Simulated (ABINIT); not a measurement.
# Beyond one shot: NaHO (R3m), part 4 of 4

Wanted: G0W0 and self-consistent gaps of NaHO (R3m), with the cost of the cycles.

ABINIT 10.8.3; LDA and many-body steps on it, plane waves. Known limits of the many-body steps: not at the basis limit; coarse k mesh.

So far. Step 20 (QSGW, cycle 6): Against the cycle before, the gap moves by −0.038 eV.

## 21. Screening, 4×4×4 mesh, 21 bands, screening to 87.1 eV

This step: RPA screening on LDA, plane waves, norm-conserving pseudopotentials.

The input, run.abi:

```
acell 3*1.0 Angstrom
rprim 
  1.905653384186 1.100229494321 2.540512334809
  -1.905653384186 1.100229494321 2.540512334809
  -0.000000000000 -2.200458988704 2.540512334782
ntypat 3
znucl 11 1 8
natom 3
typat 1 2 3
xred 
  0.014030000000 0.014030000000 0.014030000000
  0.613306000000 0.613306000000 0.613306000000
  0.485869000000 0.485869000000 0.485869000000
pp_dirpath "pseudos"
pseudos "Na.upf, H.upf, O.upf"
ecut 38
ngkpt 4 4 4
nshiftk 1
shiftk 0 0 0
kptopt 1
chksymbreak 0
istwfk *1
occopt 1
irdwfk 1
optdriver 3
nband 21
ecuteps 3.2
inclvkb 2
awtr 1
symchi 1
gwcalctyp 28
mbpt_sciss 5.515 eV
nqptdm 1
qptdm 
  0 0 0
indata_prefix "in"
outdata_prefix "out"
tmpdata_prefix "tmp"
```

The run is started by

```bash
> OMP_NUM_THREADS=1 mpirun -n 4 abinit run.abi > log
```

Numbers of over 12 decimals in the logs are rounded to 6 here.

What it wrote:

```text
.Version 10.8.3 of ABINIT. v10.8.2 released Aug 2026.

 Symmetries : space group R3 m (#160); Bravais hR (rhombohedral)
[... echo of the input left out ...]
== DATASET  1 ==================================================================
-   mpi_nproc: 4, omp_nthreads: 1 (-1 if OMP is not activated)

--- !DatasetInfo
iteration_state: {dtset: 1, }
dimensions: {natom: 3, nkpt: 13, mband: 21, nsppol: 1, nspinor: 1, nspden: 1, mpw: 2428, }
cutoff_energies: {ecut:  38.0, pawecutdg:  -1.0, }
[...]
[... chi0 elements left out ...]
 For q-point:  0.000010 0.000020 0.000030
  dielectric constant =   1.8761
  dielectric constant without local fields =   1.9803

  Average fulfillment of the sum rule on Im[epsilon] for q-point    1 :     20.93  [%]
[... wings left out ...]
== END DATASET(S) ==============================================================
================================================================================

 -outvars: echo values of variables after computation  --------
           etotal      0.0000000000E+00
            nband          21
             nkpt          13
          spgroup         160
 [... the other variables as echoed above ...]

 Calculation completed.
```

Elapsed: 2.1 s, on 4 MPI ranks of Arm Neoverse V2, shared host; peak memory 0.11 GiB.

Numbers from this step:

```yaml
eps_infinity_with_local_fields_on_this_mesh_along_the_program_s_q_direction: 1.876
the_same_without_local_fields: 1.980
plasma_frequency: 26.27 eV
plane_waves_in_the_screening_matrix: 57
```

This screening uses the functional's bands under a rigid shift, the mean opening of the cycle before.

## 22. Screening, 4×4×4 mesh, 21 bands, screening to 87.1 eV

This step: RPA screening on LDA from quasiparticle energies and orbitals, plane waves, norm-conserving pseudopotentials.

run.abi, as its differences from that of step 21:

```diff
@@ -30,7 +30,18 @@
 symchi 1
+irdqps 1
 gwcalctyp 28
-mbpt_sciss 5.515 eV
-nqptdm 1
+nqptdm 12
 qptdm 
-  0 0 0
+  0.2500000000 0.0000000000 0.0000000000
+  0.5000000000 0.0000000000 0.0000000000
+  0.2500000000 0.2500000000 0.0000000000
+  0.5000000000 0.2500000000 0.0000000000
+  -0.2500000000 0.2500000000 0.0000000000
+  0.5000000000 0.5000000000 0.0000000000
+  0.2500000000 0.2500000000 0.2500000000
+  0.5000000000 0.2500000000 0.2500000000
+  -0.2500000000 0.2500000000 0.2500000000
+  0.5000000000 0.5000000000 0.2500000000
+  -0.2500000000 0.5000000000 0.2500000000
+  0.5000000000 0.5000000000 0.5000000000
 indata_prefix "in"
```

The input, mrgscr.stdin:

```
2
merged
q0_SCR
out_SCR
1
```

The run is started by

```bash
> OMP_NUM_THREADS=1 mpirun -n 4 abinit run.abi > log; mrgscr < mrgscr.stdin
```

What it wrote:

```text
.Version 10.8.3 of ABINIT. v10.8.2 released Aug 2026.

 Symmetries : space group R3 m (#160); Bravais hR (rhombohedral)
[... echo of the input left out ...]
== DATASET  1 ==================================================================
-   mpi_nproc: 4, omp_nthreads: 1 (-1 if OMP is not activated)

--- !DatasetInfo
iteration_state: {dtset: 1, }
dimensions: {natom: 3, nkpt: 13, mband: 21, nsppol: 1, nspinor: 1, nspden: 1, mpw: 2428, }
cutoff_energies: {ecut:  38.0, pawecutdg:  -1.0, }
[...]
q-point number  1        q = ( 0.250000, 0.000000, 0.000000) [r.l.u.]
--------------------------------------------------------------------------------
[... chi0 elements left out ...]
  Average fulfillment of the sum rule on Im[epsilon] for q-point    2 :     43.78  [%]

--------------------------------------------------------------------------------
  q-point number  2        q = ( 0.500000, 0.000000, 0.000000) [r.l.u.]
--------------------------------------------------------------------------------
[... chi0 elements left out ...]
  Average fulfillment of the sum rule on Im[epsilon] for q-point    3 :     35.24  [%]

 [... 10 further q-points ...]
```

Run time: 4.3 s. Hardware: 4 MPI ranks; peak memory 0.39 GiB.

Numbers from this step:

```
plasma frequency                    : 26.27 eV
plane waves in the screening matrix : 57
```

This screening reads the quasiparticle levels of the cycle before.

## 23. QSGW, cycle 7

This step: QSGW on LDA, plane waves, norm-conserving pseudopotentials.

run.abi, as its differences from that of step 22:

```diff
@@ -24,12 +24,10 @@
 irdwfk 1
-optdriver 3
+optdriver 4
 nband 21
-ecuteps 3.2
-inclvkb 2
-awtr 1
-symchi 1
-irdqps 1
 gwcalctyp 28
-nqptdm 12
-qptdm 
+ecutsigx 38
+symsigma 0
+nkptgw 13
+kptgw 
+  0.0000000000 0.0000000000 0.0000000000
   0.2500000000 0.0000000000 0.0000000000
@@ -46,2 +44,21 @@
   0.5000000000 0.5000000000 0.5000000000
+bdgw 
+  1 15
+  1 15
+  1 15
+  1 15
+  1 15
+  1 15
+  1 15
+  1 15
+  1 15
+  1 15
+  1 15
+  1 15
+  1 15
+ecuteps 3.2
+irdscr 1
+ppmodel 1
+irdqps 1
+rhoqpmix 0.3
 indata_prefix "in"
```

The run is started by

```bash
> OMP_NUM_THREADS=1 mpirun -n 4 abinit run.abi > log
```

What it wrote:

```text
.Version 10.8.3 of ABINIT. v10.8.2 released Aug 2026.

 Symmetries : space group R3 m (#160); Bravais hR (rhombohedral)
[... echo of the input left out ...]
== DATASET  1 ==================================================================
-   mpi_nproc: 4, omp_nthreads: 1 (-1 if OMP is not activated)

--- !DatasetInfo
iteration_state: {dtset: 1, }
dimensions: {natom: 3, nkpt: 13, mband: 21, nsppol: 1, nspinor: 1, nspden: 1, mpw: 2428, }
cutoff_energies: {ecut:  38.0, pawecutdg:  -1.0, }
[...]
.  kptgw no:  3; Maximum DeltaE = (  -3.911   0.266) for band index:  1
[...]
.  kptgw no: 12; Maximum DeltaE = (  -0.754   0.543) for band index:  1
.  kptgw no: 13; Maximum DeltaE = (  -1.270  -0.831) for band index:  1

== END DATASET(S) ==============================================================
================================================================================

 -outvars: echo values of variables after computation  --------
           etotal      0.0000000000E+00
            nband          21
             nkpt          13
          spgroup         160
 [... the other variables as echoed above ...]

 Calculation completed.
```

Elapsed: 29 s, on 4 MPI ranks; peak memory 0.93 GiB.

This step gave:

| Quantity | Value |
| --- | --- |
| quasiparticle gap on the mesh | 8.04 eV |
| gap of the density functional on the mesh | 3.075 eV |
| k of the valence top | 0, 0, 0 |
| k of the conduction bottom | 0, 0, 0 |
| least direct quasiparticle gap on the computed points | 8.04 eV |

Against the cycle before, the gap moves by −0.068 eV.

## 24. Screening, 4×4×4 mesh, 21 bands, screening to 87.1 eV

This step: RPA screening on LDA, plane waves, norm-conserving pseudopotentials.

The input, run.abi:

```
acell 3*1.0 Angstrom
rprim 
  1.905653384186 1.100229494321 2.540512334809
  -1.905653384186 1.100229494321 2.540512334809
  -0.000000000000 -2.200458988704 2.540512334782
ntypat 3
znucl 11 1 8
natom 3
typat 1 2 3
xred 
  0.014030000000 0.014030000000 0.014030000000
  0.613306000000 0.613306000000 0.613306000000
  0.485869000000 0.485869000000 0.485869000000
pp_dirpath "pseudos"
pseudos "Na.upf, H.upf, O.upf"
ecut 38
ngkpt 4 4 4
nshiftk 1
shiftk 0 0 0
kptopt 1
chksymbreak 0
istwfk *1
occopt 1
irdwfk 1
optdriver 3
nband 21
ecuteps 3.2
inclvkb 2
awtr 1
symchi 1
gwcalctyp 28
mbpt_sciss 5.473 eV
nqptdm 1
qptdm 
  0 0 0
indata_prefix "in"
outdata_prefix "out"
tmpdata_prefix "tmp"
```

What it wrote:

```text
.Version 10.8.3 of ABINIT. v10.8.2 released Aug 2026.

 Symmetries : space group R3 m (#160); Bravais hR (rhombohedral)
[... echo of the input left out ...]
== DATASET  1 ==================================================================
-   mpi_nproc: 4, omp_nthreads: 1 (-1 if OMP is not activated)

--- !DatasetInfo
iteration_state: {dtset: 1, }
dimensions: {natom: 3, nkpt: 13, mband: 21, nsppol: 1, nspinor: 1, nspden: 1, mpw: 2428, }
cutoff_energies: {ecut:  38.0, pawecutdg:  -1.0, }
[...]
[... chi0 elements left out ...]
 For q-point:  0.000010 0.000020 0.000030
  dielectric constant =   1.8783
  dielectric constant without local fields =   1.9829

  Average fulfillment of the sum rule on Im[epsilon] for q-point    1 :     20.90  [%]
[... wings left out ...]
== END DATASET(S) ==============================================================
================================================================================

 -outvars: echo values of variables after computation  --------
           etotal      0.0000000000E+00
            nband          21
             nkpt          13
          spgroup         160
 [... the other variables as echoed above ...]

 Calculation completed.
```

Elapsed: 2.1 s, on 4 MPI ranks; peak memory 0.11 GiB.

This step gave:

```yaml
eps_infinity_with_local_fields_on_this_mesh_along_the_program_s_q_direction: 1.878
the_same_without_local_fields: 1.983
plasma_frequency: 26.27 eV
plane_waves_in_the_screening_matrix: 57
```

This screening uses the functional's bands under a rigid shift, the mean opening of the cycle before.

## 25. Screening, 4×4×4 mesh, 21 bands, screening to 87.1 eV

This step: RPA screening on LDA from quasiparticle energies and orbitals, plane waves, norm-conserving pseudopotentials.

run.abi, as its differences from that of step 24:

```diff
@@ -30,7 +30,18 @@
 symchi 1
+irdqps 1
 gwcalctyp 28
-mbpt_sciss 5.473 eV
-nqptdm 1
+nqptdm 12
 qptdm 
-  0 0 0
+  0.2500000000 0.0000000000 0.0000000000
+  0.5000000000 0.0000000000 0.0000000000
+  0.2500000000 0.2500000000 0.0000000000
+  0.5000000000 0.2500000000 0.0000000000
+  -0.2500000000 0.2500000000 0.0000000000
+  0.5000000000 0.5000000000 0.0000000000
+  0.2500000000 0.2500000000 0.2500000000
+  0.5000000000 0.2500000000 0.2500000000
+  -0.2500000000 0.2500000000 0.2500000000
+  0.5000000000 0.5000000000 0.2500000000
+  -0.2500000000 0.5000000000 0.2500000000
+  0.5000000000 0.5000000000 0.5000000000
 indata_prefix "in"
```

mrgscr.stdin is that of step 22.

The run is started by

```bash
> OMP_NUM_THREADS=1 mpirun -n 4 abinit run.abi > log; mrgscr < mrgscr.stdin
```

What it wrote:

```text
.Version 10.8.3 of ABINIT. v10.8.2 released Aug 2026.

 Symmetries : space group R3 m (#160); Bravais hR (rhombohedral)
[... echo of the input left out ...]
== DATASET  1 ==================================================================
-   mpi_nproc: 4, omp_nthreads: 1 (-1 if OMP is not activated)

--- !DatasetInfo
iteration_state: {dtset: 1, }
dimensions: {natom: 3, nkpt: 13, mband: 21, nsppol: 1, nspinor: 1, nspden: 1, mpw: 2428, }
cutoff_energies: {ecut:  38.0, pawecutdg:  -1.0, }
[...]
q-point number  1        q = ( 0.250000, 0.000000, 0.000000) [r.l.u.]
--------------------------------------------------------------------------------
[... chi0 elements left out ...]
  Average fulfillment of the sum rule on Im[epsilon] for q-point    2 :     43.85  [%]

--------------------------------------------------------------------------------
  q-point number  2        q = ( 0.500000, 0.000000, 0.000000) [r.l.u.]
--------------------------------------------------------------------------------
[... chi0 elements left out ...]
  Average fulfillment of the sum rule on Im[epsilon] for q-point    3 :     35.30  [%]

 [... 10 further q-points ...]
```

The job ended after 4.3 s (4 MPI ranks; peak memory 0.39 GiB; 17 s of CPU time).

Numbers from this step:

```yaml
plasma_frequency: 26.27 eV
plane_waves_in_the_screening_matrix: 57
```

This screening reads the quasiparticle levels of the cycle before.

## 26. QSGW, cycle 8

This step: QSGW on LDA, plane waves, norm-conserving pseudopotentials.

run.abi, as its differences from that of step 25:

```diff
@@ -24,12 +24,10 @@
 irdwfk 1
-optdriver 3
+optdriver 4
 nband 21
-ecuteps 3.2
-inclvkb 2
-awtr 1
-symchi 1
-irdqps 1
 gwcalctyp 28
-nqptdm 12
-qptdm 
+ecutsigx 38
+symsigma 0
+nkptgw 13
+kptgw 
+  0.0000000000 0.0000000000 0.0000000000
   0.2500000000 0.0000000000 0.0000000000
@@ -46,2 +44,21 @@
   0.5000000000 0.5000000000 0.5000000000
+bdgw 
+  1 15
+  1 15
+  1 15
+  1 15
+  1 15
+  1 15
+  1 15
+  1 15
+  1 15
+  1 15
+  1 15
+  1 15
+  1 15
+ecuteps 3.2
+irdscr 1
+ppmodel 1
+irdqps 1
+rhoqpmix 0.3
 indata_prefix "in"
```

The run is started by

```bash
> OMP_NUM_THREADS=1 mpirun -n 4 abinit run.abi > log
```

What it wrote:

```text
.Version 10.8.3 of ABINIT. v10.8.2 released Aug 2026.

 Symmetries : space group R3 m (#160); Bravais hR (rhombohedral)
[... echo of the input left out ...]
== DATASET  1 ==================================================================
-   mpi_nproc: 4, omp_nthreads: 1 (-1 if OMP is not activated)

--- !DatasetInfo
iteration_state: {dtset: 1, }
dimensions: {natom: 3, nkpt: 13, mband: 21, nsppol: 1, nspinor: 1, nspden: 1, mpw: 2428, }
cutoff_energies: {ecut:  38.0, pawecutdg:  -1.0, }
[...]
.  kptgw no:  3; Maximum DeltaE = (   2.373   0.834) for band index:  1
[...]
.  kptgw no: 12; Maximum DeltaE = (   1.279   0.240) for band index:  1
.  kptgw no: 13; Maximum DeltaE = (  -0.090   0.906) for band index:  1

== END DATASET(S) ==============================================================
================================================================================

 -outvars: echo values of variables after computation  --------
           etotal      0.0000000000E+00
            nband          21
             nkpt          13
          spgroup         160
 [... the other variables as echoed above ...]

 Calculation completed.
```

It took 29 s on 4 MPI ranks; peak memory 0.93 GiB; 1.9 min of CPU time.

This step gave:

```
quasiparticle gap on the mesh                         : 8.044 eV
gap of the density functional on the mesh             : 3.075 eV
k of the valence top                                  : 0, 0, 0
k of the conduction bottom                            : 0, 0, 0
least direct quasiparticle gap on the computed points : 8.044 eV
```

Against the cycle before, the gap moves by +0.004 eV.

## 27. Side by side

Times are wall times on 4 MPI ranks of Arm Neoverse V2, shared host, good to a factor of about two. A run's time includes the screening step that it read.

| run | mesh | bands | screening cutoff (eV) | DFT gap (eV) | gap on the mesh (eV) | direct (eV) | ε∞ used | time |
| --- | --- | --- | --- | --- | --- | --- | --- | --- |
| G0W0 | 4×4×4 | 21 | 87.1 | 3.075 | 6.048 | 6.048 | 2.34 | 6.7 s |
| QSGW, cycle 1 | 4×4×4 | 21 | 87.1 | 3.075 | 6.659 | 6.659 | 2.34 | 33 s |
| QSGW, cycle 2 | 4×4×4 | 21 | 87.1 | 3.075 | 7.669 | 7.669 | 1.96 | 35 s |
| QSGW, cycle 3 | 4×4×4 | 21 | 87.1 | 3.075 | 8.074 | 8.074 | 1.90 | 35 s |
| QSGW, cycle 4 | 4×4×4 | 21 | 87.1 | 3.075 | 8.207 | 8.207 | 1.88 | 35 s |
| QSGW, cycle 5 | 4×4×4 | 21 | 87.1 | 3.075 | 8.146 | 8.146 | 1.87 | 35 s |
| QSGW, cycle 6 | 4×4×4 | 21 | 87.1 | 3.075 | 8.108 | 8.108 | 1.87 | 35 s |
| QSGW, cycle 7 | 4×4×4 | 21 | 87.1 | 3.075 | 8.040 | 8.040 | 1.88 | 35 s |
| QSGW, cycle 8 | 4×4×4 | 21 | 87.1 | 3.075 | 8.044 | 8.044 | 1.88 | 35 s |

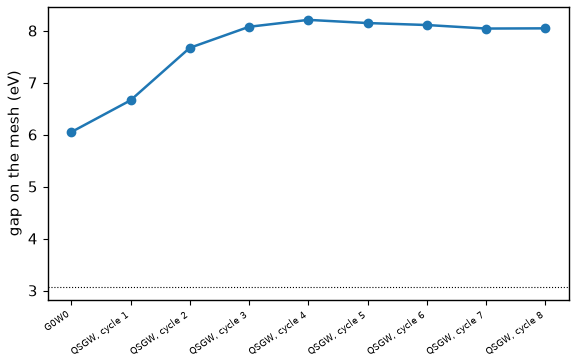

The gap through the cycles; the dotted line is the starting gap.

## 28. What came out

```yaml
g0w0: 6.048 eV
qsgw_cycle_1: 6.659 eV
qsgw_cycle_2: 7.669 eV
qsgw_cycle_3: 8.074 eV
qsgw_cycle_4: 8.207 eV
qsgw_cycle_5: 8.146 eV
qsgw_cycle_6: 8.108 eV
qsgw_cycle_7: 8.040 eV
qsgw_cycle_8: 8.044 eV
known_limits: not at the basis limit; coarse k mesh
```

What this shows: Only the bands that the input lists are updated; the others, empty or deep, keep the functional's energies or take a rigid shift. QSGW ends at 8.04 eV, +2.00 eV from G0W0, after 8 cycles that took 4.6 min beside the first screening; the last moved the gap by 0.004 eV. Bands and cutoff are finite, so the gap is not at the basis limit. The miss can reach some tenths of an eV and take either sign; the mesh is an error of its own. The 4×4×4 mesh is coarse for this cell, which bears on the long-range parts of exchange and screening. In the updated screening the q = 0 part is built from Kohn-Sham bands under a rigid shift, the other q from the quasiparticle levels.

[Paths, hosts, dates, memory and timing lines, banners, echoed tables and standing remarks are left out of the program output.]

[Logs are printed without paths, hosts, clocks, repeated set-up lines and the standing remarks that a program may print on its own settings, such as how far it seeks lower states.]

[Runs of the session that timed out or met a known fault of the program may be left out.]

[Hosts, paths, dates, database ids (printed as entryN), source tags and the programs' standing remarks are cut or masked in the printed files.]

[G0W0 gaps are taken among the corrected bands and points alone; a level outside them can change the order at an edge.]

[Where the unnamed code stands beside ABINIT at settings called matched, ABINIT's density can come from a denser mesh and the files from another edition; pairs whose starting gaps differed by over 0.03 eV were left out, so agreement reads better than it is.]
